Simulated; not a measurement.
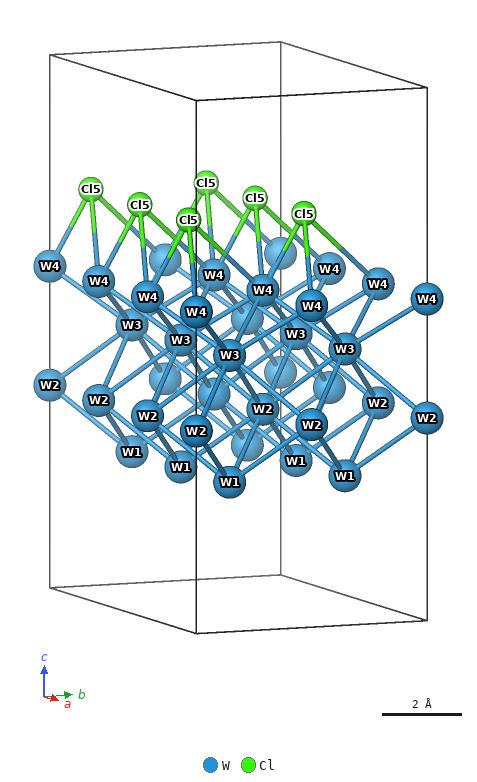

The structure as given in the input (ball-and-stick view of the 3 × 2 repeat of the cell, with the vacuum cut short, seen slightly off an axis; atoms are numbered from 1 in the order of the input). An atom can appear more than once, as a periodic image.

## Geometry relaxation, with input and output: W4Cl (part 1 of 2)

System: W4Cl (slab, 5 atoms in the cell).
Method: DFT PBE, scalar-relativistic, plane waves, PAW, PAW set soft_1, no spin polarisation.

The structure derives from an entry of the Crystallography Open Database. The input holds or restrains some coordinates. Forces given for the steps count only the free coordinates. Figures and captions count atoms from 1; the log counts them from 0 in places.

Input:
```yaml
crystal:
  lattice:
    - [3.1836991688, 0.0, 0.0]
    - [0.0, 3.1836991688, 0.0]
    - [0.0, 0.0, 20.1425775749]
  atoms:
    - { symbol: W, position: [0.5, 0.5, 0.1985843165] }
    - { symbol: W, position: [0.0, 0.0, 0.2776134069] }
    - { symbol: W, position: [0.5, 0.5, 0.35994518] }
    - { symbol: W, position: [0.0, 0.0, 0.4290700901] }
    - { symbol: Cl, position: [0.25, 0.25, 0.5295489755] }
basis:
  ecutwfc: 420
kpoints:
  mp_grid: { grid: [8, 8, 1] }
hamiltonian:
  xc: pbe
  pseudopotentials: { kind: paw, paw: { folder: soft_1 } }
scf:
  occupations: { method: gaussian, width: 0.1 }
output:
  forces: true
  eigenvalues: true
  write_density: true
  write_potential: true
  elf: true
  volumetric_format: npy
relax:
  adjacent_minimum: "off"
  f_tol: 0.025
  max_steps: 16
  constraints: [{ sites: [0, 1, 2, 3] }, { sites: [4], fix: xy }]
efield:
  axis: 3
  dipole_correction: true
  ramp_width: 0.04
```

Run on 1 thread of Arm Neoverse V2, 24 GiB of memory available, shared host.

Launched with:
```bash
dft run input.yaml --threads 1 --pin off --max-ram 3072MiB --backend cpu --events-out ev --progress --plain --runs-dir out
```

Log:
```
Engine: dft, aarch64-unknown-linux-gnu
Pseudopotentials: kind: paw
Pseudopotential: W, paw, valence charge 14, recommended cutoff 420 eV (normal), [file]
Pseudopotential: Cl, paw, valence charge 7, recommended cutoff 420 eV (normal), [file]
Functional definition: PBE
  parameter kappa = 0.804
  parameter beta = 0.06672455060314922
  exchange = pbe_x(kappa = kappa, mu = beta*pi^2/3)
  correlation = pbe_c(beta = beta)
Crystal: 5 atoms, lattice volume = 204.164 Å³
Basis set: ecut = 420 eV, 4027 PW (Γ), exchange–correlation on 48×48×270 points (8 copies of the dense FFT grid, shifted against one another)
Bands: 38, of which v1, the nominal top of the filled ones, is band 32 counted from 1 (31 counted from 0)
Symmetry: 2 space group operations
Space group: Cm (ITA 8), of the structure as read, at distance tolerance 5.9e-5 Å
k-points: 21 of 64 (time reversal used)
Non-local potential: W, projectors of the file, l = 0: 3, l = 1: 2, l = 2: 2, l = 3: 1
Non-local potential: Cl, projectors of the file, l = 0: 2, l = 1: 2, l = 2: 1
PAW form: soft (Blöchl's): semilocal exchange-correlation on the pseudo side does not see the compensation charge
PAW one-centre angular grid: W, 590 points (default); XC on 64 Gauss nodes
PAW one-centre angular grid: Cl, 110 points (default); XC on 64 Gauss nodes
Initial density: superposition of atomic densities (neutral atoms: chi_scale 0, normalization atom)
Initial wavefunctions: pseudopotential atomic-orbital guess
Functional: x = pbe(κ = 0.804, μ = 0.2195149727645171), c = pbe(β = 0.06672455060314922)
SCF iter   1: F=—  HF=-42622.926080 eV  |F-HF|=—  |Δ(HF+E_count)|=         —  Δρ=4.72e-2  dr2=2.69e1  ethr=3.10e-3  p=-0.000 e·Å  D=-3.30e-7 V/Å  ΔV_dip=0.00 eV  dr2_dipole=2.27e0  V_vac-E_F(+/−)=6.84/6.84 eV  ⟨swp⟩=8.6  Hψ=3772  notcnv=0
efield: sawtooth ramp at fractional position 0.8441 (placed from the atoms, in the widest stretch of the axis that holds none; the zero of the levels goes with the place), width 0.0400; the density the first Hamiltonian is built on has a dipole p = -0.000 e·Å; the dipole correction subtracts the counter field D = -3.30e-7 V/Å, which shifts the + side's vacuum level by +0.00 eV against the − side's; the planar-averaged density in the ramp window peaks in size at 3.2e-7 e/Å³
preconditioner: auto → LDOS  [metal: Δε(μ)=0.066 eV  Ē_g=5.715 eV  σ=0.100 eV  W_gap=0.34  n_scr=42 (ndim 8)  ℏωp=14.5 eV  f_vac=0.503  D(μ)=3.67/eV (n_scr^D=10)  β→1.0]
SCF iter   2: F=—  HF=-42622.256915 eV  |F-HF|=—  |Δ(HF+E_count)|=   6.69e-1  Δρ=4.12e-2  dr2=3.83e1  ethr=3.10e-3  p=-0.237 e·Å  D=-2.10e-1 V/Å  ΔV_dip=4.22 eV  dr2_dipole=1.33e1  V_vac-E_F(+/−)=5.38/1.16 eV  ⟨swp⟩=5.4  Hψ=2155  notcnv=0  defer=31
SCF iter   3: F=—  HF=-42620.127195 eV  |F-HF|=—  |Δ(HF+E_count)|=    2.13e0  Δρ=7.82e-3  dr2=3.76e-1  ethr=3.10e-3  p=-0.039 e·Å  D=-3.47e-2 V/Å  ΔV_dip=0.70 eV  dr2_dipole=5.25e-2  V_vac-E_F(+/−)=5.20/4.50 eV  ⟨swp⟩=5.1  Hψ=1997  notcnv=0  defer=21
SCF iter   4: F=—  HF=-42620.079963 eV  |F-HF|=—  |Δ(HF+E_count)|=   4.72e-2  Δρ=2.73e-3  dr2=6.01e-2  ethr=5.96e-4  p=-0.059 e·Å  D=-5.27e-2 V/Å  ΔV_dip=1.06 eV  dr2_dipole=7.25e-3  V_vac-E_F(+/−)=5.24/4.18 eV  ⟨swp⟩=2.3  Hψ=1327  notcnv=0  defer=26
SCF iter   5: F=—  HF=-42620.079079 eV  |F-HF|=—  |Δ(HF+E_count)|=   8.84e-4  Δρ=9.54e-4  dr2=3.22e-3  ethr=9.54e-5  p=-0.057 e·Å  D=-5.07e-2 V/Å  ΔV_dip=1.02 eV  dr2_dipole=4.33e-4  V_vac-E_F(+/−)=5.18/4.16 eV  ⟨swp⟩=2.0  Hψ=1069  notcnv=0  defer=26
SCF iter   6: F=—  HF=-42620.079696 eV  |F-HF|=—  |Δ(HF+E_count)|=   6.17e-4  Δρ=3.18e-4  dr2=9.01e-4  ethr=5.11e-6  p=-0.058 e·Å  D=-5.12e-2 V/Å  ΔV_dip=1.03 eV  dr2_dipole=2.61e-4  V_vac-E_F(+/−)=5.19/4.16 eV  ⟨swp⟩=3.6  Hψ=1576  notcnv=0  defer=26
SCF iter   7: F=—  HF=-42620.079765 eV  |F-HF|=—  |Δ(HF+E_count)|=   6.86e-5  Δρ=8.49e-5  dr2=5.82e-5  ethr=1.43e-6  p=-0.058 e·Å  D=-5.13e-2 V/Å  ΔV_dip=1.03 eV  dr2_dipole=1.35e-5  V_vac-E_F(+/−)=5.20/4.16 eV  ⟨swp⟩=2.0  Hψ=1032  notcnv=0  defer=26
SCF iter   8: F=-42620.079778 eV  HF=-42620.079779 eV  |F-HF|=5.58e-7  |Δ(HF+E_count)|=   1.38e-5  Δρ=2.88e-5  dr2=3.91e-6  ethr=2.48e-8  p=-0.058 e·Å  D=-5.14e-2 V/Å  ΔV_dip=1.04 eV  dr2_dipole=5.32e-8  V_vac-E_F(+/−)=5.19/4.16 eV  ⟨swp⟩=22.7  Hψ=8783  notcnv=0
SCF 1 converged in 8 iterations: F = -42620.079778 eV  dr2 = 3.91e-6
  Residual-converged pass: ⟨swp⟩=1.0  Hψ=883  notcnv=0  max |occ|·‖R‖ = 7.0e-9 eV (tolerance 1.0e-8 eV)  dr2=3.91e-6  dr2_onsite=1.73e-8  max |Δocc| = 3.4e-10
  greatest PAW one-centre occupation: 0.999 electrons in one spin orbital (limit 2), on the W atom at site 2 (counted from 0), in its partial waves of l = 0
relax step   1: F+E_penalty+E_count = -42620.07977803 eV  Δ(F+E_penalty+E_count) = +0.000e0 eV  max|allowed force component| = 1.831e-1 eV/Å  Δτ_max = 0.0000 Å  (8 SCF iters, dr2 threshold 1.56e-5 eV, accepted)
Initial density: handed on by an earlier stage of this run
Initial wavefunctions: those handed on with the density
iter 1 solved again at ethr=1.33e-5 eV; its pass at ethr=3.10e-3 eV (dr2=8.38e-3 eV) is discarded
SCF iter   1: F=—  HF=-42620.081808 eV  |F-HF|=—  |Δ(HF+E_count)|=         —  Δρ=6.83e-4  dr2=8.42e-3  ethr=1.33e-5  p=-0.058 e·Å  D=-5.14e-2 V/Å  ΔV_dip=1.04 eV  dr2_dipole=4.86e-3  V_vac-E_F(+/−)=5.20/4.17 eV  ⟨swp⟩=1.3  Hψ=2108  notcnv=0  defer=14
efield: sawtooth ramp at fractional position 0.8441 (handed on by an earlier solve), width 0.0400; the density the first Hamiltonian is built on has a dipole p = -0.058 e·Å; the dipole correction subtracts the counter field D = -5.14e-2 V/Å, which shifts the + side's vacuum level by +1.04 eV against the − side's; the planar-averaged density in the ramp window peaks in size at 8.5e-6 e/Å³
preconditioner: auto → LDOS  [metal: Δε(μ)=0.010 eV  Ē_g=5.436 eV  σ=0.100 eV  W_gap=0.06  n_scr=42 (ndim 8)  ℏωp=14.5 eV  f_vac=0.506  D(μ)=4.92/eV (n_scr^D=32)  β→1.0]
SCF iter   2: F=—  HF=-42620.081299 eV  |F-HF|=—  |Δ(HF+E_count)|=   5.09e-4  Δρ=3.89e-4  dr2=9.75e-4  ethr=1.33e-5  p=-0.061 e·Å  D=-5.43e-2 V/Å  ΔV_dip=1.09 eV  dr2_dipole=1.13e-4  V_vac-E_F(+/−)=5.25/4.16 eV  ⟨swp⟩=2.0  Hψ=922  notcnv=0  defer=14
SCF iter   3: F=—  HF=-42620.081282 eV  |F-HF|=—  |Δ(HF+E_count)|=   1.67e-5  Δρ=3.22e-4  dr2=5.80e-4  ethr=1.55e-6  p=-0.061 e·Å  D=-5.39e-2 V/Å  ΔV_dip=1.09 eV  dr2_dipole=5.27e-5  V_vac-E_F(+/−)=5.24/4.16 eV  ⟨swp⟩=3.0  Hψ=1502  notcnv=0  defer=14
SCF iter   4: F=—  HF=-42620.081170 eV  |F-HF|=—  |Δ(HF+E_count)|=   1.13e-4  Δρ=9.04e-5  dr2=7.09e-5  ethr=9.20e-7  p=-0.062 e·Å  D=-5.48e-2 V/Å  ΔV_dip=1.10 eV  dr2_dipole=3.19e-6  V_vac-E_F(+/−)=5.26/4.16 eV  ⟨swp⟩=2.0  Hψ=1072  notcnv=0  defer=14
SCF iter   5: F=—  HF=-42620.081163 eV  |F-HF|=—  |Δ(HF+E_count)|=   7.13e-6  Δρ=2.26e-5  dr2=3.43e-6  ethr=1.13e-7  p=-0.062 e·Å  D=-5.52e-2 V/Å  ΔV_dip=1.11 eV  dr2_dipole=1.30e-6  V_vac-E_F(+/−)=5.27/4.16 eV  ⟨swp⟩=2.0  Hψ=1079  notcnv=0  defer=14
iter 6 did not close the SCF: its close was put off until two iterations running show no level that it waits for move by more than its bar (scf_convergence_deferred on its scf_iter line)
SCF iter   6: F=-42620.081163 eV  HF=-42620.081163 eV  |F-HF|=2.12e-8  |Δ(HF+E_count)|=   6.43e-8  Δρ=6.77e-6  dr2=1.45e-7  ethr=3.33e-9  p=-0.062 e·Å  D=-5.52e-2 V/Å  ΔV_dip=1.11 eV  dr2_dipole=2.72e-10  V_vac-E_F(+/−)=5.27/4.16 eV  ⟨swp⟩=18.0  Hψ=7547  notcnv=0
SCF iter   7: F=-42620.081163 eV  HF=-42620.081163 eV  |F-HF|=1.05e-8  |Δ(HF+E_count)|=   1.13e-7  Δρ=2.16e-6  dr2=1.89e-8  ethr=2.30e-10  p=-0.062 e·Å  D=-5.52e-2 V/Å  ΔV_dip=1.11 eV  dr2_dipole=6.67e-10  V_vac-E_F(+/−)=5.27/4.16 eV  ⟨swp⟩=9.0  Hψ=6371  notcnv=0
SCF 2 converged in 7 iterations: F = -42620.081163 eV  dr2 = 1.89e-8
relax step   2: F+E_penalty+E_count = -42620.08116279 eV  Δ(F+E_penalty+E_count) = -1.385e-3 eV  max|allowed force component| = 3.103e-2 eV/Å  Δτ_max = 0.0183 Å  (7 SCF iters, dr2 threshold 2.10e-6 eV, accepted)
SCF iter   1: F=—  HF=-42620.081125 eV  |F-HF|=—  |Δ(HF+E_count)|=         —  Δρ=9.91e-5  dr2=1.87e-4  ethr=2.96e-6  p=-0.062 e·Å  D=-5.52e-2 V/Å  ΔV_dip=1.11 eV  dr2_dipole=1.07e-4  V_vac-E_F(+/−)=5.27/4.16 eV  ⟨swp⟩=1.2  Hψ=1140  notcnv=0
efield: sawtooth ramp at fractional position 0.8441 (handed on by an earlier solve), width 0.0400; the density the first Hamiltonian is built on has a dipole p = -0.062 e·Å; the dipole correction subtracts the counter field D = -5.52e-2 V/Å, which shifts the + side's vacuum level by +1.11 eV against the − side's; the planar-averaged density in the ramp window peaks in size at 8.3e-6 e/Å³
preconditioner: auto → LDOS  [metal: Δε(μ)=0.013 eV  Ē_g=5.426 eV  σ=0.100 eV  W_gap=0.08  n_scr=42 (ndim 8)  ℏωp=14.5 eV  f_vac=0.506  D(μ)=4.72/eV (n_scr^D=24)  β→1.0]
SCF iter   2: F=—  HF=-42620.081114 eV  |F-HF|=—  |Δ(HF+E_count)|=   1.11e-5  Δρ=5.61e-5  dr2=1.99e-5  ethr=2.97e-7  p=-0.062 e·Å  D=-5.47e-2 V/Å  ΔV_dip=1.10 eV  dr2_dipole=1.78e-6  V_vac-E_F(+/−)=5.26/4.16 eV  ⟨swp⟩=2.0  Hψ=1127  notcnv=0
SCF iter   3: F=—  HF=-42620.081207 eV  |F-HF|=—  |Δ(HF+E_count)|=   9.28e-5  Δρ=4.61e-5  dr2=1.13e-5  ethr=3.17e-8  p=-0.062 e·Å  D=-5.48e-2 V/Å  ΔV_dip=1.10 eV  dr2_dipole=1.21e-6  V_vac-E_F(+/−)=5.26/4.16 eV  ⟨swp⟩=3.1  Hψ=1510  notcnv=0
SCF iter   4: F=—  HF=-42620.081205 eV  |F-HF|=—  |Δ(HF+E_count)|=   2.05e-6  Δρ=1.24e-5  dr2=1.25e-6  ethr=1.79e-8  p=-0.062 e·Å  D=-5.47e-2 V/Å  ΔV_dip=1.10 eV  dr2_dipole=5.09e-8  V_vac-E_F(+/−)=5.26/4.16 eV  ⟨swp⟩=2.0  Hψ=1117  notcnv=0
SCF iter   5: F=-42620.081205 eV  HF=-42620.081205 eV  |F-HF|=6.13e-8  |Δ(HF+E_count)|=   7.11e-8  Δρ=2.82e-6  dr2=6.71e-8  ethr=1.59e-10  p=-0.062 e·Å  D=-5.46e-2 V/Å  ΔV_dip=1.10 eV  dr2_dipole=1.98e-8  V_vac-E_F(+/−)=5.26/4.16 eV  ⟨swp⟩=13.7  Hψ=7144  notcnv=0
SCF 3 converged in 5 iterations: F = -42620.081205 eV  dr2 = 6.71e-8
relax step   3: F+E_penalty+E_count = -42620.08120497 eV  Δ(F+E_penalty+E_count) = -4.218e-5 eV  max|allowed force component| = 1.102e-4 eV/Å  Δτ_max = 0.0027 Å  (5 SCF iters, accepted)
```

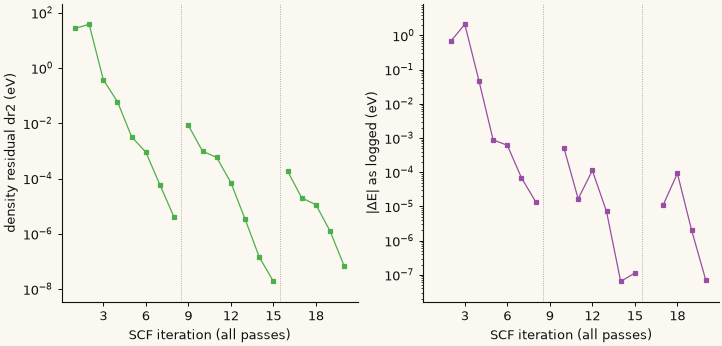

Convergence of the self-consistent field: density residual dr2 and size of the energy change against the SCF iteration. The dotted lines part the SCF passes of the relaxation: geometry steps, rejected trials and re-solves on a re-selected basis. The passes take 8, 7 and 5 iterations.

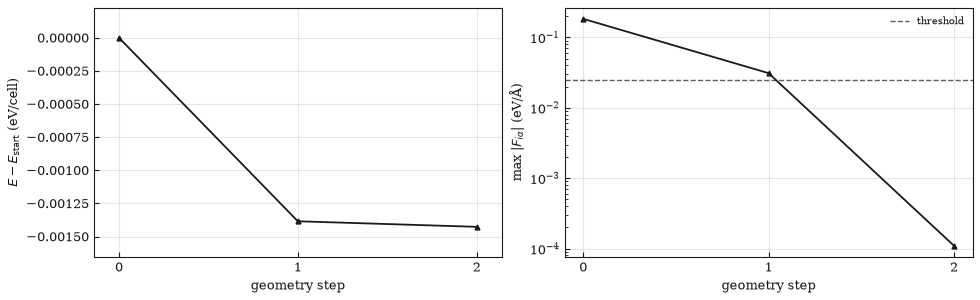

Progress of the restrained relaxation, step by step (the first geometry is step 0 here and step 1 in the log).

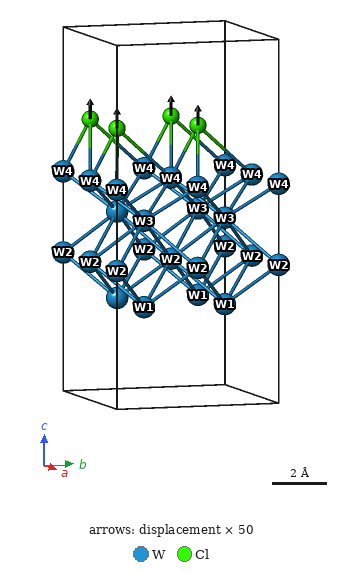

The starting structure with the displacements as black arrows, magnified 50 times (ball-and-stick view of the 2 × 2 repeat of the cell, with the vacuum cut short, seen slightly off an axis). After 2 geometry steps the energy has fallen by 1.4 meV per cell of the calculation. The largest force component goes from 0.18 to 0.00011 eV/Å. The atom that moves furthest is Cl5 (0.016 Å). W stays in place. The cell doesn't change. Among the contacts that change: W4–Cl5 2.316 → 2.329 Å. (Atoms are counted from 1 in the order of the input.)

The PBE relaxation behind this (5 atoms in its input) took 45 s of wall time on one thread of Arm Neoverse V2. The machine was shared, so the time is rough. The program was a development build.
